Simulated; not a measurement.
# CH5OSSi radical: a spread of methods and bases, part 2 of 2

Gaussian basis; the settings change from run to run. Earlier steps stand in the parts before.

## Step 6: PBE0/STO-3G

Contents of in.yaml:

```yaml
crystal:
  periodic: [false, false, false]
  atoms:
    - {symbol: C, position_ang: [-1.412664, 0.428349, 0.542316]}
    - {symbol: O, position_ang: [-0.008768, 0.349576, 0.417959]}
    - {symbol: Si, position_ang: [0.752235, -0.372083, -0.848616]}
    - {symbol: S, position_ang: [2.806361, -0.689023, -0.397105]}
    - {symbol: H, position_ang: [-1.644360, 0.697786, 1.573673]}
    - {symbol: H, position_ang: [-1.825727, 1.194570, -0.120983]}
    - {symbol: H, position_ang: [-1.893231, -0.530143, 0.315493]}
    - {symbol: H, position_ang: [0.182413, -1.739538, -1.067845]}
    - {symbol: H, position_ang: [3.132239, 0.614209, -0.432093]}
basis:
  gaussian: {orbitals: STO-3G}
magnetization: {spin_polarized: true, initial_magnetization: 1}
hamiltonian: {xc: {name: PBE0}}
output: {forces: true}
```

On the command line:

```
$ dft run in.yaml --threads 4 --pin off --events-out ev --progress --plain --max-ram 10444MiB
```

Standard output, cut to the lines that bear on the results:

```text
Functional definition: PBE0
  name "PBE0"
  cite "Adamo & Barone, J. Chem. Phys. 110, 6158 (1999) doi:10.1063/1.478522"
  cite "Perdew, Burke & Ernzerhof, Phys. Rev. Lett. 77, 3865 (1996) doi:10.1103/PhysRevLett.77.3865"
  parent pbe
[...]
405 factors; integrals over basis functions are off by at most 3.0e-5 eV
[...]
mean field -21615.05133738 eV, -794.3384854407 hartree, gradient 2.5e-5 eV, S^2 0.751634; 0 other end points of the search recorded, 0 dependent functions left out
[...]
reference -21615.05135384 eV, -794.3384860456 hartree; 25, 24 occupied and 8, 9 virtual orbitals, 405 factors
Total energy: -21615.05135384 eV, -794.3384860456 hartree
Atom 0 at    -1.412664     0.428349     0.542316 Å, force     0.102671    -0.457582    -0.513443 eV/Å
Atom 1 at    -0.008768     0.349576     0.417959 Å, force     0.847435     0.954688     2.191996 eV/Å
Atom 2 at     0.752235    -0.372083    -0.848616 Å, force     0.350317    -1.313060    -2.557371 eV/Å
Atom 3 at     2.806361    -0.689023    -0.397105 Å, force    -0.274273    -0.325381     0.254920 eV/Å
Atom 4 at    -1.644360     0.697786     1.573673 Å, force    -0.263649     0.194239     0.603688 eV/Å
Atom 5 at    -1.825727     1.194570    -0.120983 Å, force    -0.491432     0.423791    -0.321183 eV/Å
Atom 6 at    -1.893231    -0.530143     0.315493 Å, force    -0.572558    -0.424773    -0.091301 eV/Å
Atom 7 at     0.182413    -1.739538    -1.067845 Å, force     0.224895     0.620589     0.409321 eV/Å
Atom 8 at     3.132239     0.614209    -0.432093 Å, force     0.076593     0.327488     0.023373 eV/Å
Dipole moment:    -0.288316     0.184940    -0.095584 e Å
```

Wall time 0.6 s (4 threads of AMD EPYC 7B13, shared host).

Largest force 2.896 eV/Å, dipole 1.71 D, ⟨S²⟩ 0.752.

## Step 7: revPBE/cc-pVDZ

Set apart from the defaults: multiplicity 4, density fitting with def2-universal-jkfit, a grid of angular degree 23, finite nuclei, relativity set to none.

Changes to in.yaml since step 6:

```diff
@@ -13,5 +13,4 @@
 basis:
-  gaussian: {orbitals: STO-3G}
-magnetization: {spin_polarized: true, initial_magnetization: 1}
-hamiltonian: {xc: {name: PBE0}}
-output: {forces: true}
+  gaussian: {orbitals: cc-pVDZ, fitting: {mean_field: def2-universal-jkfit}, final_grid: {core_spheres: 8, valence_spheres: 7, degree: 23}, nuclear_model: gaussian}
+magnetization: {spin_polarized: true, initial_magnetization: 3}
+hamiltonian: {xc: {name: revPBE}, pseudopotentials: {relativity: none}}
```

The command is unchanged.

Standard output, cut to the lines that bear on the results:

```text
Functional definition: revPBE
  name "revPBE"
  cite "Zhang & Yang, Phys. Rev. Lett. 80, 890 (1998) doi:10.1103/PhysRevLett.80.890"
  cite "Perdew, Burke & Ernzerhof, Phys. Rev. Lett. 77, 3865 (1996) doi:10.1103/PhysRevLett.77.3865"
[...]
498 factors; integrals over basis functions are off by at most 3.4e-1 eV
[...]
mean field -21867.88626460 eV, -803.6299976384 hartree, gradient 7.4e-6 eV, S^2 3.754286; 8 other end points of the search recorded, 0 dependent functions left out
reference -21867.88631941 eV, -803.6299996527 hartree; 26, 23 occupied and 63, 66 virtual orbitals, 498 factors
Total energy: -21867.88631941 eV, -803.6299996527 hartree
```

Wall time 2.4 s (4 threads of AMD EPYC 7B13, shared host).

⟨S²⟩ 3.754.

## Step 8: PBEsol/aug-cc-pVDZ

Set apart from the defaults: D4 dispersion.

Changes to in.yaml since step 7:

```diff
@@ -13,4 +13,4 @@
 basis:
-  gaussian: {orbitals: cc-pVDZ, fitting: {mean_field: def2-universal-jkfit}, final_grid: {core_spheres: 8, valence_spheres: 7, degree: 23}, nuclear_model: gaussian}
-magnetization: {spin_polarized: true, initial_magnetization: 3}
-hamiltonian: {xc: {name: revPBE}, pseudopotentials: {relativity: none}}
+  gaussian: {orbitals: aug-cc-pVDZ}
+magnetization: {spin_polarized: true, initial_magnetization: 1}
+hamiltonian: {xc: {name: PBEsol}, dispersion: d4}
```

The command is unchanged.

Standard output:

```text
Functional definition: PBEsol
  name "PBEsol"
  cite "Perdew et al., Phys. Rev. Lett. 100, 136406 (2008) doi:10.1103/PhysRevLett.100.136406"
  cite "Perdew, Burke & Ernzerhof, Phys. Rev. Lett. 77, 3865 (1996) doi:10.1103/PhysRevLett.77.3865"
  parent pbesol
  exchange = pbesol_x
  correlation = pbesol_c
1392 factors; their error is unknown
mean field evaluation 1: about -21814.1854 eV, gradient 4.4e1 eV
mean field evaluation 2: about -21751.7276 eV, gradient 1.2e2 eV
mean field evaluation 4: about -21822.5772 eV, gradient 1.1e1 eV
mean field evaluation 8: about -21823.0190 eV, gradient 2.8e-1 eV
mean field evaluation 16: about -21822.9688 eV, gradient 3.6e-4 eV
mean field -21822.96878577 eV, -801.9793107377 hartree, gradient 1.2e-5 eV, S^2 0.751712; 0 other end points of the search recorded, 0 dependent functions left out
reference -21822.96887713 eV, -801.9793140951 hartree; 25, 24 occupied and 120, 121 virtual orbitals, 1392 factors
Total energy: -21823.03274424 eV, -801.9816611681 hartree
```

Wall time 2.3 s (4 threads of AMD EPYC 7B13, shared host).

⟨S²⟩ 0.752.

## Step 9: revPBE0/def2-mTZVP

Set apart from the defaults: atoms shaken by 0.08 Å, a grid of angular degree 47, D3(BJ) dispersion, high accuracy, the search for lower states set to full.

Contents of in.yaml:

```yaml
crystal:
  periodic: [false, false, false]
  atoms:
    - {symbol: C, position_ang: [-1.432415, 0.452392, 0.547584]}
    - {symbol: O, position_ang: [0.044517, 0.313679, 0.420794]}
    - {symbol: Si, position_ang: [0.576279, -0.205863, -0.988899]}
    - {symbol: S, position_ang: [2.828582, -0.780359, -0.525799]}
    - {symbol: H, position_ang: [-1.663506, 0.633294, 1.632199]}
    - {symbol: H, position_ang: [-1.844697, 1.146547, -0.155804]}
    - {symbol: H, position_ang: [-1.875382, -0.671919, 0.357276]}
    - {symbol: H, position_ang: [-0.008750, -1.613080, -0.984810]}
    - {symbol: H, position_ang: [3.043946, 0.622598, -0.461883]}
basis:
  gaussian: {orbitals: def2-mTZVP, final_grid: {core_spheres: 20, valence_spheres: 16, degree: 47}}
magnetization: {spin_polarized: true, initial_magnetization: 1}
hamiltonian: {xc: {name: revPBE0}, dispersion: d3bj}
accuracy: high
scf: {lower_state_search: full}
output: {forces: true}
```

Same command.

Standard output, cut to the lines that bear on the results:

```text
Functional definition: revPBE0
  name "revPBE0"
  cite "Zhang & Yang, Phys. Rev. Lett. 80, 890 (1998) doi:10.1103/PhysRevLett.80.890"
  cite "Adamo & Barone, J. Chem. Phys. 110, 6158 (1999) doi:10.1063/1.478522"
  cite "Perdew, Burke & Ernzerhof, Phys. Rev. Lett. 77, 3865 (1996) doi:10.1103/PhysRevLett.77.3865"
[...]
2078 factors; integrals over basis functions are off by at most 6.8e-9 eV
[...]
mean field -21874.20184718 eV, -803.8620910174 hartree, gradient 2.8e-8 eV, S^2 0.753178; 3 other end points of the search recorded, 0 dependent functions left out
[...]
reference -21874.20185078 eV, -803.8620911496 hartree; 25, 24 occupied and 77, 78 virtual orbitals, 2078 factors
Total energy: -21874.62177705 eV, -803.8775231554 hartree
Atom 0 at    -1.432415     0.452392     0.547584 Å, force     0.686863    -4.128834     1.287638 eV/Å
Atom 1 at     0.044517     0.313679     0.420794 Å, force    -2.569186     1.968233     1.800551 eV/Å
Atom 2 at     0.576279    -0.205863    -0.988899 Å, force     2.690204    -2.664868    -0.597283 eV/Å
Atom 3 at     2.828582    -0.780359    -0.525799 Å, force    -1.698544     2.372156    -0.627964 eV/Å
Atom 4 at    -1.663506     0.633294     1.632199 Å, force     0.292399     0.358475    -1.213787 eV/Å
Atom 5 at    -1.844697     1.146547    -0.155804 Å, force    -0.236591     0.546356    -0.173858 eV/Å
Atom 6 at    -1.875382    -0.671919     0.357276 Å, force     0.762223     2.759519     0.174764 eV/Å
Atom 7 at    -0.008750    -1.613080    -0.984810 Å, force    -0.106968     0.244919    -0.716732 eV/Å
Atom 8 at     3.043946     0.622598    -0.461883 Å, force     0.179600    -1.455957     0.066672 eV/Å
Dipole moment:    -0.652974     0.359836    -0.058214 e Å
```

Run time: 11 s. Hardware: 4 threads of AMD EPYC 7B13, shared host; peak memory 0.55 GiB.

Largest force 4.379 eV/Å, dipole 3.59 D, ⟨S²⟩ 0.753.

## Step 10: wB97X-V/aug-cc-pVTZ

Set apart from the defaults: atoms shaken by 0.08 Å, high accuracy.

Contents of in.yaml:

```yaml
crystal:
  periodic: [false, false, false]
  atoms:
    - {symbol: C, position_ang: [-1.467875, 0.531900, 0.572932]}
    - {symbol: O, position_ang: [-0.100583, 0.476062, 0.440370]}
    - {symbol: Si, position_ang: [0.726921, -0.477700, -0.652208]}
    - {symbol: S, position_ang: [2.952298, -0.683095, -0.340468]}
    - {symbol: H, position_ang: [-1.629146, 0.693096, 1.492126]}
    - {symbol: H, position_ang: [-1.889978, 1.159148, -0.080597]}
    - {symbol: H, position_ang: [-1.840059, -0.481695, 0.376380]}
    - {symbol: H, position_ang: [0.312228, -1.833036, -1.136745]}
    - {symbol: H, position_ang: [3.092619, 0.563249, -0.454887]}
basis:
  gaussian: {orbitals: aug-cc-pVTZ}
magnetization: {spin_polarized: true, initial_magnetization: 1}
hamiltonian: {xc: {name: wB97X-V}}
accuracy: high
```

Launched as before.

Standard output, cut to the lines that bear on the results:

```text
Functional definition: wB97X-V
  name "wB97X-V"
  cite "Mardirossian & Head-Gordon, Phys. Chem. Chem. Phys. 16, 9904 (2014) doi:10.1039/C3CP54374A"
  cite "Becke, J. Chem. Phys. 107, 8554 (1997) doi:10.1063/1.475007"
  cite "Vydrov & Van Voorhis, J. Chem. Phys. 133, 244103 (2010) doi:10.1063/1.3521275"
[...]
      + integral(e_c_pw_opposite_spin*poly(b97_u_opposite, cos0, cos1)) + vv10(b, c)
4700 factors; integrals over basis functions are off by at most 4.0e-9 eV
745 factors; integrals over basis functions are off by at most 2.6e-9 eV
[...]
mean field -21875.54750149 eV, -803.9115429010 hartree, gradient 9.4e-8 eV, S^2 0.752640; 0 other end points of the search recorded, 0 dependent functions left out
reference -21875.54750132 eV, -803.9115428950 hartree; 25, 24 occupied and 282, 283 virtual orbitals, 4700 factors
Total energy: -21875.54750132 eV, -803.9115428950 hartree
```

Run time: 68 s. Hardware: 4 threads of AMD EPYC 7B13, shared host; peak memory 4.2 GiB.

⟨S²⟩ 0.753.

## Step 11: The runs in one table

| level | charge | multiplicity | geometry | functions | energy (eV) | time |
| --- | --- | --- | --- | --- | --- | --- |
| revPBE0/cc-pVDZ | 1 | 1 | relaxed | 89 | -21866.145 | 1.1 s |
| wB97X/def2-mTZVP | 0 | 2 | shaken | 102 | -21878.719 | 4.2 s |
| HF/pcseg-2 | 0 | 2 | relaxed | 198 | -21828.763 | 2.1 s |
| wB97/6-31G | 1 | 1 | relaxed | 54 | -21864.971 | 2.3 s |
| PBE0/STO-3G | 0 | 2 | relaxed | 33 | -21615.051 | 0.6 s |
| revPBE/cc-pVDZ | 0 | 4 | relaxed | 89 | -21867.886 | 2.4 s |
| PBEsol/aug-cc-pVDZ | 0 | 2 | relaxed | 145 | -21823.033 | 2.3 s |
| revPBE0/def2-mTZVP | 0 | 2 | shaken | 102 | -21874.622 | 11 s |
| wB97X-V/aug-cc-pVTZ | 0 | 2 | shaken | 307 | -21875.548 | 68 s |

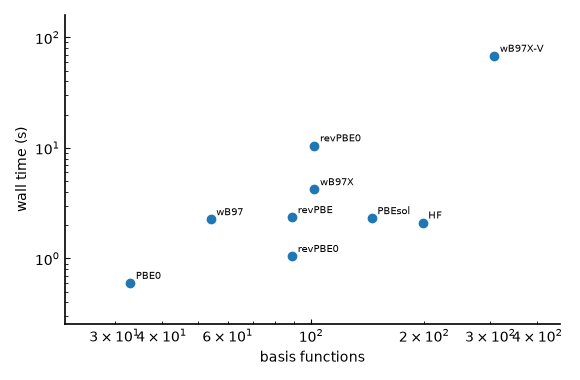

Wall time against the number of basis functions (shared host).

## Step 12: Outcome

The summary covers parts 1 to 2.

```
                                         quantity                      value
                                             runs                          9
                                         quickest         PBE0/STO-3G, 0.6 s
                                          slowest  wB97X-V/aug-cc-pVTZ, 68 s
spread of total energies, same state and geometry                   213.7 eV
                  dipole, same state and geometry             1.71 to 2.26 D
```

**Reading.** Run time spans a factor of 113, from PBE0/STO-3G to wB97X-V/aug-cc-pVTZ. The jobs differ in tasks and options as well as level. Total energies at one charge and spin differ by 214 eV between levels, so only differences within one level mean anything. At the PBE0-D4/def2-TZVP geometry and in the same state, runs without warnings or point charges leave forces up to 2.90 eV/Å (PBE0/STO-3G), against 4.4 eV/Å where the atoms were moved.
